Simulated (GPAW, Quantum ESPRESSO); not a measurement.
**Near-edge structure at the Ti L₃ edge of TiS2 (P-3m1)**

Do two independent programs agree on the Ti L₃ edge of TiS2 (P-3m1)? The same cell and functional are run with XSpectra and with GPAW.

Calculated with Quantum ESPRESSO 7.5; core-hole supercells, plane-wave PAW LDA (first program; GPAW 26.7.0 follows as the second).

The database entry behind the starting cell is an old determination (1949), so it need not match the best structure at ambient conditions.

## Step 1: The structure

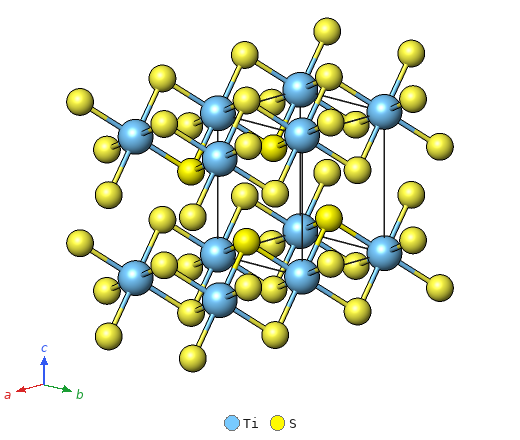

The starting structure, seen from a free direction (titanium blue, sulfur yellow). 2×1×1 cells are drawn. Some periodic images of atoms are drawn too.

Coordinates:

```cif
data_structure
_symmetry_space_group_name_H-M 'P-3m1'
_symmetry_Int_Tables_number 164
_cell_length_a 3.4120
_cell_length_b 3.4120
_cell_length_c 5.6950
_cell_angle_alpha 90.000
_cell_angle_beta 90.000
_cell_angle_gamma 120.000
_cell_volume 57.42
loop_
_atom_site_label
_atom_site_type_symbol
_atom_site_symmetry_multiplicity
_atom_site_Wyckoff_symbol
_atom_site_fract_x
_atom_site_fract_y
_atom_site_fract_z
_atom_site_occupancy
Ti1 Ti 1 a 0.00000 0.00000 0.00000 1
S1 S 2 d 0.66667 0.33333 0.75000 1
```

## Step 2: The field without a hole (Quantum ESPRESSO)

The ground state comes first: it tells whether the system has a gap, which decides how the excited electron is treated.

scf.in reads:

```
&control
   calculation='scf', prefix='x', pseudo_dir='../pp', outdir='tmp', tprnfor=.true.
/
&system
   ibrav=0, nat=3, ntyp=2, nbnd=12
   ecutwfc=40, ecutrho=330
   occupations='smearing', smearing='mv', degauss=0.015
/
&electrons
   conv_thr=3.0e-08, electron_maxstep=120
   mixing_beta=0.5
/
ATOMIC_SPECIES
Ti3 1.0 Ti.lda-nx-kjpaw.UPF
S 1.0 S.lda-nl-kjpaw.UPF
CELL_PARAMETERS angstrom
  3.41200000 0.00000000 0.00000000
  -1.70600000 2.95487868 0.00000000
  0.00000000 0.00000000 5.69500000
ATOMIC_POSITIONS crystal
Ti3  0.00000000 0.00000000 0.00000000
S    0.66666667 0.33333333 0.75000000
S    0.33333333 0.66666667 0.25000000
K_POINTS automatic
9 9 5 0 0 0
```

Ti.lda-nx-kjpaw.ld1.in reads:

```
&input
   title='Ti', zed=22., rel=1, iswitch=3, dft='PZ',
   config='[Ar] 4s2 4p0 3d2'
/
&inputp
   file_pseudopw='Ti.lda-nx-kjpaw.UPF', author='',
   lpaw=.true.,
   pseudotype=3,
   lloc=-1,
   rcloc=2.55,
   which_augfun='PSQ',
   rmatch_augfun_nc=.true.,
   nlcc=.true.,
   new_core_ps=.true.,
   rcore=1.3,
   tm=.true.,
   lgipaw_reconstruction=.true., use_paw_as_gipaw=.true.
/
6
4S  1  0  2.00  0.00  2.00  2.75  0.0
4S  1  0  0.00  3.00  2.00  2.75  0.0
4P  2  1  0.00  0.00  2.00  2.75  0.0
4P  2  1  0.00  3.00  2.00  2.75  0.0
3D  3  2  2.00  0.00  1.20  2.30  0.0
3D  3  2  0.00  0.30  1.20  2.30  0.0
```

S.lda-nl-kjpaw.ld1.in reads:

```
&input
   title='S', zed=16., rel=1, iswitch=3, dft='PZ',
   config='[Ne] 3s2 3p4 3d-1'
/
&inputp
   file_pseudopw='S.lda-nl-kjpaw.UPF', author='',
   lpaw=.true.,
   pseudotype=3,
   lloc=2,
   which_augfun='PSQ',
   rmatch_augfun_nc=.true.,
   nlcc=.true.,
   new_core_ps=.true.,
   rcore=1.5,
   tm=.true.,
   lgipaw_reconstruction=.true., use_paw_as_gipaw=.true.
/
5
3S  1  0  2.00  0.00  1.50  1.70  0.0
3S  1  0  0.00  6.00  1.50  1.70  0.0
3P  2  1  4.00  0.00  1.50  1.70  0.0
3P  2  1  0.00  3.00  1.50  1.70  0.0
3D  3  2  0.00  1.50  1.60  1.60  0.0
```

The run is started by

```console
> OMP_NUM_THREADS=1 mpirun --oversubscribe --bind-to none -np 4 pw.x -nk 4 -in scf.in > scf.out
```

Output:

```text
     [... banner and references ...]
using ibrav=0 with symmetry is DISCOURAGED, use correct ibrav instead

     G-vector sticks info
     --------------------

     Using Slab Decomposition

     bravais-lattice index     =            0
     lattice parameter (alat)  =       6.4477  a.u.
     unit-cell volume          =     387.4708 (a.u.)^3
     number of atoms/cell      =            3
     number of atomic types    =            2
     number of electrons       =        16.00
     number of Kohn-Sham states=           12
     kinetic-energy cutoff     =      40.0000  Ry
     charge density cutoff     =     330.0000  Ry
     scf convergence threshold =      3.0E-08
     mixing beta               =       0.5000
     number of iterations used =            8  plain     mixing
     Exchange-correlation= SLA  PZ   NOGX NOGC
                           (   1   1   0   0   0   0   0)

     celldm(1)=   6.447746  celldm(2)=   0.000000  celldm(3)=   0.000000
     celldm(4)=   0.000000  celldm(5)=   0.000000  celldm(6)=   0.000000

     crystal axes: (cart. coord. in units of alat)
               a(1) = (   1.000000   0.000000   0.000000 )
               a(2) = (  -0.500000   0.866025   0.000000 )
               a(3) = (   0.000000   0.000000   1.669109 )

     reciprocal axes: (cart. coord. in units 2 pi/alat)
               b(1) = (  1.000000  0.577350 -0.000000 )
               b(2) = (  0.000000  1.154701  0.000000 )
               b(3) = (  0.000000 -0.000000  0.599122 )

     PseudoPot. #1 for Ti:     Pseudo is Projector augmented-wave + core cor, Zval =  4.0

     ../pp/S.lda-nl-kjpaw.UPF
     Pseudo is Projector augmented-wave + core cor, Zval =  6.0
     Shape of augmentation charge: PSQ
     Using radial grid of 1151 points,  4 beta functions with:
                l(1) =   0
                l(2) =   0
                l(3) =   1
                l(4) =   1
     Q(r) pseudized with 0 coefficients

     atomic species   valence    mass     pseudopotential
     Ti3               4.00     1.00000     Ti( 1.00)
     S                 6.00     1.00000     S ( 1.00)

     12 Sym. Ops., with inversion, found

   Cartesian axes

     site n.     atom                  positions (alat units)
         1        Ti3    tau(   1) = (   0.0000000   0.0000000   0.0000000  )
         2        S      tau(   2) = (   0.5000000   0.2886751   1.2518318  )
         3        S      tau(   3) = (  -0.0000000   0.5773503   0.4172773  )

     number of k points=    50  Marzari-Vanderbilt smearing, width (Ry)=  0.0150
                       cart. coord. in units 2pi/alat
        k(    1) = (   0.0000000   0.0000000   0.0000000), wk =   0.0049383
        k(    2) = (   0.0000000   0.0000000   0.1198244), wk =   0.0098765
        k(    3) = (   0.0000000   0.0000000   0.2396488), wk =   0.0098765
        k(    4) = (   0.0000000   0.1283001   0.0000000), wk =   0.0296296
        k(    5) = (   0.0000000   0.1283001   0.1198244), wk =   0.0296296
[...]
k(   48) = (  -0.1111111   0.4490502  -0.2396488), wk =   0.0592593
        k(   49) = (  -0.2222222   0.5132002  -0.1198244), wk =   0.0592593
        k(   50) = (  -0.2222222   0.5132002  -0.2396488), wk =   0.0592593

     Dense  grid:    39285 G-vectors     FFT dimensions: (  40,  40,  64)

     Smooth grid:    13225 G-vectors     FFT dimensions: (  25,  25,  45)

     Initial potential from superposition of free atoms

     starting charge      15.9987, renormalised to      16.0000
     Starting wfcs are   17 randomized atomic wfcs
     Checking if some PAW data can be deallocated...

     per-process dynamical memory:    36.5 Mb

     Self-consistent Calculation

     iteration #  1     ecut=    40.00 Ry     beta= 0.50
     Davidson diagonalization with overlap
     ethr =  1.00E-02,  avg # of iterations =  2.0

     WARNING: integrated charge=    16.00049288, expected=    16.00000000

[...]
estimated scf accuracy    <       0.00000185 Ry

     iteration #  8     ecut=    40.00 Ry     beta= 0.50
     Davidson diagonalization with overlap
     ethr =  1.16E-08,  avg # of iterations =  4.4

     total energy              =    -211.79698254 Ry
     estimated scf accuracy    <       0.00000012 Ry

     iteration #  9     ecut=    40.00 Ry     beta= 0.50
     Davidson diagonalization with overlap
     ethr =  7.47E-10,  avg # of iterations =  3.9

     total energy              =    -211.79698258 Ry
     estimated scf accuracy    <       0.00000012 Ry

     iteration # 10     ecut=    40.00 Ry     beta= 0.50
     Davidson diagonalization with overlap
     ethr =  7.47E-10,  avg # of iterations =  1.3

     End of self-consistent calculation

          k = 0.0000 0.0000 0.0000 (  1677 PWs)   bands (ev):

    -7.7465  -6.0658   0.5844   3.2146   3.2146   5.9927   6.0934   6.0934
     6.4046   6.4046   6.7977   9.4150

          k = 0.0000 0.0000 0.1198 (  1678 PWs)   bands (ev):

    -7.6482  -6.2450   0.9667   3.2300   3.2300   5.1158   6.0280   6.0280
     6.3989   6.3989   7.1667   9.5208

          k = 0.0000 0.0000 0.2396 (  1672 PWs)   bands (ev):

    -7.4187  -6.5967   1.8693   3.2558   3.2558   3.8168   5.9280   5.9280
     6.3877   6.3877   7.3845   9.6934

          k = 0.0000 0.1283 0.0000 (  1683 PWs)   bands (ev):

    -7.6042  -6.0316   0.7655   2.9533   3.2670   4.9903   5.4762   5.9540
     6.5469   6.9521   7.0695   9.1658

          k = 0.0000 0.1283 0.1198 (  1661 PWs)   bands (ev):

    -7.5098  -6.1959   1.1025   2.9592   3.2562   4.8200   5.3508   5.5094
     6.5599   6.9602   7.4357   9.2305

[...]
k = 0.3333 0.5774 0.0000 (  1668 PWs)   bands (ev):

[...]
k = 0.3333 0.5774 0.1198 (  1650 PWs)   bands (ev):

[...]
k = 0.3333 0.5774 0.2396 (  1653 PWs)   bands (ev):

[...]
k = 0.0000 0.1283-0.1198 (  1661 PWs)   bands (ev):

[...]
k = 0.0000 0.1283-0.2396 (  1663 PWs)   bands (ev):

[...]
k = 0.0000 0.2566-0.1198 (  1669 PWs)   bands (ev):

[...]
k = 0.0000 0.2566-0.2396 (  1658 PWs)   bands (ev):

[...]
k = 0.0000 0.3849-0.1198 (  1661 PWs)   bands (ev):

[...]
k = 0.0000 0.3849-0.2396 (  1659 PWs)   bands (ev):

[...]
k = 0.0000 0.5132-0.1198 (  1646 PWs)   bands (ev):

[...]
k = 0.0000 0.5132-0.2396 (  1657 PWs)   bands (ev):

[...]
k =-0.1111 0.3208-0.1198 (  1663 PWs)   bands (ev):

[...]
k =-0.1111 0.3208-0.2396 (  1662 PWs)   bands (ev):

[...]
k =-0.1111 0.4491-0.1198 (  1648 PWs)   bands (ev):

[...]
k =-0.1111 0.4491-0.2396 (  1647 PWs)   bands (ev):

    -6.1224  -6.0671   1.1299   1.6398   3.1686   3.4162   3.9972   4.2353
     6.4913   7.3731   7.7019   9.1383

          k =-0.2222 0.5132-0.1198 (  1645 PWs)   bands (ev):

    -5.9627  -5.8780   1.2699   1.8110   2.6132   3.1563   3.4996   3.7914
     6.9883   7.4201   7.6573   8.9382

          k =-0.2222 0.5132-0.2396 (  1651 PWs)   bands (ev):

    -5.9503  -5.8822   1.2154   1.5725   2.7492   3.0395   3.7462   3.9824
     6.8546   7.3416   7.5952   9.1074

     the Fermi energy is     5.9661 ev

!    total energy              =    -211.79698258 Ry
     total all-electron energy =     -3296.298251 Ry
     estimated scf accuracy    <          6.8E-09 Ry
     smearing contrib. (-TS)   =      -0.00039022 Ry
     internal energy E=F+TS    =    -211.79659237 Ry

     The total energy is F=E-TS. E is the sum of the following terms:
     one-electron contribution =       7.57926775 Ry
     hartree contribution      =       5.82885849 Ry
     xc contribution           =     -30.14397252 Ry
     ewald contribution        =     -47.09542176 Ry
     one-center paw contrib.   =    -147.96532432 Ry

     convergence has been achieved in  10 iterations

     Forces acting on atoms (cartesian axes, Ry/au):

     atom    1 type  1   force =     0.00000000   -0.00000000    0.00000000
     atom    2 type  2   force =    -0.00000000   -0.00000000    0.01324036
     atom    3 type  2   force =     0.00000000    0.00000000   -0.01324036

     Total force =     0.018725     Total SCF correction =     0.000007

     XML data file, charge density, pseudopotentials, collected wavefunctions

=------------------------------------------------------------------------------=
   JOB DONE.
=------------------------------------------------------------------------------=
```

It took 5.7 s on 4 MPI ranks of Arm Neoverse V1, shared host; peak memory 0.09 GiB.

Absorbing atoms carry a label of their own (element plus a letter or digit), as the spectrum program needs them as separate species.

The mesh shows no gap, so the system is treated as a metal and the core electron is put at the Fermi level (neutral cell).

## Step 3: Spectrum without a core hole, Ti atom 1 (Quantum ESPRESSO)

Without a hole the spectrum is the empty density of states of the right symmetry on the absorber, weighted by matrix elements. It needs only the small cell and serves as the baseline.

The absorber has 6 S at 2.43 Å (octahedral, site symmetry -3m).

xspectra.in reads:

```
&input_xspectra
   calculation='xanes_dipole', edge='L3'
   prefix='x', outdir='tmp', xiabs=1, xe0=5.9661
   xonly_plot=.false., x_save_file='xanes.sav'
   xniter=3000, xcheck_conv=20, xerror=0.005
   xcoordcrys=.false., xepsilon(1)=1, xepsilon(2)=0, xepsilon(3)=0
/
&plot
   xnepoint=413, xemin=-10, xemax=45, terminator=.true., cut_occ_states=.true.
   xgamma=0.4
/
&pseudos
   filecore='../Ti.wfc'
/
&cut_occ
   cut_desmooth=0.1, cut_stepl=0.05, cut_stepu=0.05, cut_ierror=1e-5
/
10 10 5 0 0 0
```

The run is started by

```console
> OMP_NUM_THREADS=1 mpirun --oversubscribe --bind-to none -np 4 xspectra.x -nk 4 -in xspectra.in > xspectra.out
```

Output:

```text
     [... banner and references ...]
Reading input_file

     calculation: xanes_dipole

     xepsilon  [cartesian coordinates]:   1.000000   0.000000   0.000000

     xonly_plot: FALSE
        => complete calculation: Lanczos + spectrum plot

     filecore (core-wavefunction file): ../Ti.wfc

     main plot parameters:
        cut_occ_states: TRUE
        gamma_mode:  constant
        -> using xgamma [eV]:  0.40
        xemin [eV]: -10.00
        xemax [eV]:  45.00
        xnepoint:  413
        xe0 [eV]:   5.966100 (energy zero read in input file)

[...]
Results of STEP 1 successfully written in x_save_file
     x_save_file name:
     ->  xanes.sav
     x_save_file version:  2

     ... End STEP 1 ...

     ... Begin STEP 2 ...

     The spectrum is calculated using the following parameters:
        xe0 [eV]:    5.9661
        the occupied states are elimintate from the spectrum
        xemin [eV]: -10.00
        xemax [eV]:  45.00
        xnepoint:  413
        constant broadening parameter [eV]:    0.400
        Core level energy [eV]:  -453.8
         (from electron binding energy of neutral atoms in X-ray data booklet)

     Cross-section successfully written in xanes.dat

     ... End STEP 2 ...

                                END JOB XSpectra
```

The job ended after 3 min (4 MPI ranks; peak memory 0.1 GiB).

The Ti L₃ spectrum, Ti atom 1, no core hole (energy from the energy zero of the input (xe0, at the border of filled and empty states); intensity scaled to a mean of 1 over the first 20 eV; the points at xe0, where the cut of filled states can leave a spike, are interpolated; polarised curves are means over the symmetry-equivalent atoms):

```tsv
E (eV)	isotropic	ε ⊥ c	ε ∥ c
-2.0	0.15	0.15	0.15
-0.5	0.55	0.54	0.58
1.0	3.46	3.55	3.29
2.5	2.27	2.20	2.43
4.0	2.27	2.20	2.41
5.5	0.32	0.32	0.33
7.0	0.36	0.39	0.31
8.5	0.56	0.59	0.52
10.0	0.65	0.65	0.65
11.5	0.58	0.57	0.60
13.0	0.40	0.42	0.37
14.5	0.28	0.29	0.27
16.0	0.29	0.28	0.29
17.5	0.26	0.26	0.28
19.0	0.25	0.25	0.24
20.5	0.28	0.27	0.29
22.0	0.29	0.28	0.30
23.5	0.28	0.30	0.24
25.0	0.25	0.24	0.26
26.5	0.25	0.26	0.25
28.0	0.27	0.28	0.25
29.5	0.21	0.21	0.22
31.0	0.18	0.18	0.19
```

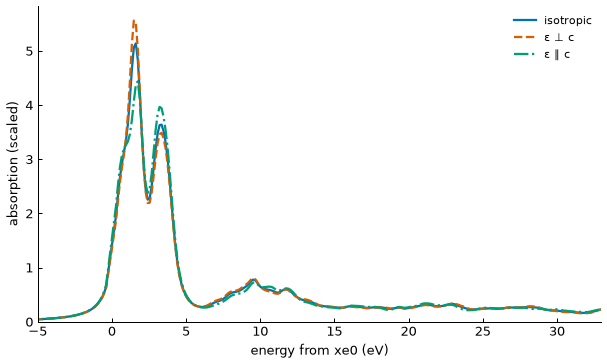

The Ti L₃ edge, Ti atom 1, no core hole: main maxima at 1.6, 3.3 and 9.5 eV.

Main maxima below 30 eV (height): 1.6 eV (5.14), 3.3 eV (3.64) and 9.5 eV (0.78). At an L edge the dipole rule selects empty d (and weakly s) states on the absorber, and the strong line at the onset measures the empty part of its d band. 2p–3d multiplets, which reshape such L edges, aren't in a one-electron spectrum.

## Step 4: Another broadening

The final state's lifetime shortens with energy, so measured features broaden above the edge; the saved Lanczos coefficients are redrawn with a width that grows.

xspectra_plot.in reads:

```
&input_xspectra
   calculation='xanes_dipole', edge='L3'
   prefix='x', outdir='tmp', xiabs=1, xe0=5.9661
   xonly_plot=.true., x_save_file='xanes.sav'
   xniter=3000, xcheck_conv=20, xerror=0.005
   xcoordcrys=.false., xepsilon(1)=1, xepsilon(2)=0, xepsilon(3)=0
/
&plot
   xnepoint=413, xemin=-10, xemax=45, terminator=.true., cut_occ_states=.true.
   gamma_mode='variable', gamma_energy(1)=4, gamma_energy(2)=25, gamma_value(1)=0.3, gamma_value(2)=2.5
/
&pseudos
   filecore='../Ti.wfc'
/
&cut_occ
   cut_desmooth=0.1, cut_stepl=0.05, cut_stepu=0.05, cut_ierror=1e-5
/
10 10 5 0 0 0
```

The run is started by

```console
> OMP_NUM_THREADS=1 xspectra.x -in xspectra_plot.in > xspectra_plot.out
```

Output:

```text
     [... banner and references ...]
Reading input_file
     -------------------------------------------------------------------------

     calculation: xanes_dipole

     xonly_plot: TRUE
        => only the spectrum plot

     main plot parameters:
        cut_occ_states: TRUE
        gamma_mode:  variable
        -> first, constant up to point ( 4.00, 0.30) [eV]
        -> then, linear up to point (25.00, 2.50) [eV]
        -> finally, constant up to xemax
        xemin [eV]: -10.00
        xemax [eV]:  45.00
        xnepoint:  413
[...]
xemin [eV]: -10.00
        xemax [eV]:  45.00
        xnepoint:  413
        energy-dependent broadening parameter:
         -> first, constant up to point ( 4.00, 0.30) [eV]
         -> then, linear up to point (25.00, 2.50) [eV]
         -> finally, constant up to xemax
        Core level energy [eV]:  -453.8
         (from electron binding energy of neutral atoms in X-ray data booklet)

     Cross-section successfully written in xanes.dat

     -------------------------------------------------------------------------
                                END JOB XSpectra
     -------------------------------------------------------------------------
[key lines of the parts left out:]
Fermi level [eV]:   6.3197
```

Elapsed: 34 s, on 1 MPI rank; peak memory 0.13 GiB.

With a Lorentzian half width 0.3 eV up to 4 eV, rising linearly to 2.5 eV at 25 eV, the maxima are 1.6 eV (5.69), 3.3 eV (3.84) and 9.5 eV (0.63).

## Step 5: Supercell without a hole, the energy reference (Quantum ESPRESSO)

The photon energy needs a difference of total energies, so the cell and mesh of the coming hole run are first run without a hole.

scf.in reads:

```
&control
   calculation='scf', prefix='x', pseudo_dir='../pp', outdir='tmp', tprnfor=.true.
/
&system
   ibrav=0, nat=12, ntyp=2, nbnd=39
   ecutwfc=40, ecutrho=330
   occupations='smearing', smearing='mv', degauss=0.015
/
&electrons
   conv_thr=1.2e-07, electron_maxstep=120
   mixing_beta=0.5
/
ATOMIC_SPECIES
Ti 1.0 Ti.lda-nx-kjpaw.UPF
S 1.0 S.lda-nl-kjpaw.UPF
CELL_PARAMETERS angstrom
  -3.41200000 0.00000000 -5.69500000
  3.41200000 0.00000000 -5.69500000
  3.41200000 -5.90975736 0.00000000
ATOMIC_POSITIONS crystal
Ti   0.00000000 0.00000000 0.00000000
Ti   0.00000000 0.00000000 0.50000000
Ti   0.50000000 0.50000000 0.00000000
Ti   0.50000000 0.50000000 0.50000000
S    0.29166667 0.95833333 0.83333333
S    0.29166667 0.95833333 0.33333333
S    0.79166667 0.45833333 0.83333333
S    0.79166667 0.45833333 0.33333333
S    0.70833333 0.04166667 0.66666667
S    0.70833333 0.04166667 0.16666667
S    0.20833333 0.54166667 0.66666667
S    0.20833333 0.54166667 0.16666667
K_POINTS automatic
5 5 5 0 0 0
```

The run is started by

```console
> OMP_NUM_THREADS=1 mpirun --oversubscribe --bind-to none -np 4 pw.x -nk 4 -in scf.in > scf.out
```

Output:

```text
     [... banner and references ...]
[banner, memory and clock lines left out]
Found identity + (  0.0000 -0.0000 -0.5000) symmetry
     This is a supercell, fractional translations are disabled
     using ibrav=0 with symmetry is DISCOURAGED, use correct ibrav instead

     G-vector sticks info

     bravais-lattice index     =            0
     lattice parameter (alat)  =      12.5457  a.u.
     unit-cell volume          =    1549.8833 (a.u.)^3
[...]
atom    1 type  1   force =     0.00000000    0.00000000   -0.00000000
     atom    2 type  1   force =     0.00000000    0.00000000    0.00000000
     atom    3 type  1   force =     0.00000000   -0.00000000   -0.00000000
[...]
atom   11 type  2   force =     0.00000000   -0.00004404   -0.01359507
     atom   12 type  2   force =    -0.00002295   -0.00000432   -0.01359232

     Total force =     0.038435     Total SCF correction =     0.000511

     XML data file, charge density, pseudopotentials, collected wavefunctions
[key lines of the parts left out:]
!    total energy              =    -847.18784927 Ry
the Fermi energy is     5.9262 ev
convergence has been achieved in  14 iterations
```

Elapsed: 2.1 min, on 4 MPI ranks; peak memory 0.31 GiB; 8.3 min of CPU time.

Reference energy: -179393.689 eV with the cores included.

[end of part 1 of 5]

[Banner, clock and machine lines of the logs are left out without a mark of their own.]

[Logs are printed without paths, hosts, clocks, repeated set-up lines and the standing remarks that a program may print on its own settings, such as how far it seeks lower states.]

[Hosts, paths, dates, database ids (printed as entryN), source tags and the programs' standing remarks are cut or masked in the printed files.]

[Lists of maxima count a maximum above −3 eV only where it reaches 4 % of the highest in the window and stands out from its surroundings by 2 % of it (1.5 % where it reaches 55 %); shoulders and weaker maxima are passed over, and of the rest the first, up to two pre-edge ones and the few strongest are named.]
